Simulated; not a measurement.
# Heat capacity of CsBr from its phonons

CsBr in the cubic space group Pm3̄m, a = 4.139 Å. The phonons behind the curve were computed with LDA by linear response on a 4 × 4 × 4 mesh of wavevectors (a plane-wave cutoff of 420 eV and 8 × 8 × 8 k-points), at the computed lattice constants.

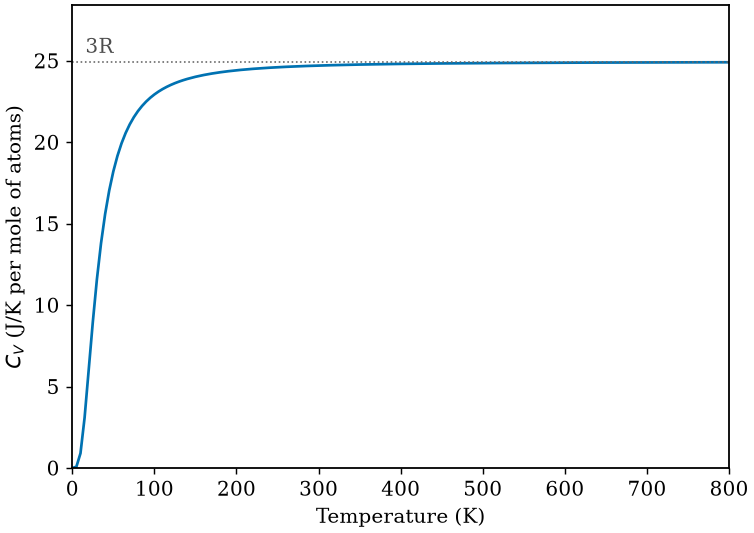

At 300 K the heat capacity is 24.7 J/K per mole of atoms, 99 % of the classical 3R = 24.9. It passes half of the classical value at 32 K. The highest phonon frequency is 118 cm⁻¹, which corresponds to 170 K: far below that temperature the stiffest modes are hardly excited. All of this is harmonic, at constant volume.

Run time: 7.5 min on 4 threads of Intel Xeon at 2.50GHz (Skylake/Cascade Lake), shared host (DFPT phonons, LDA, CsBr, 2 atoms, k-mesh 8×8×8, cutoff 420 eV, q-mesh 4×4×4).
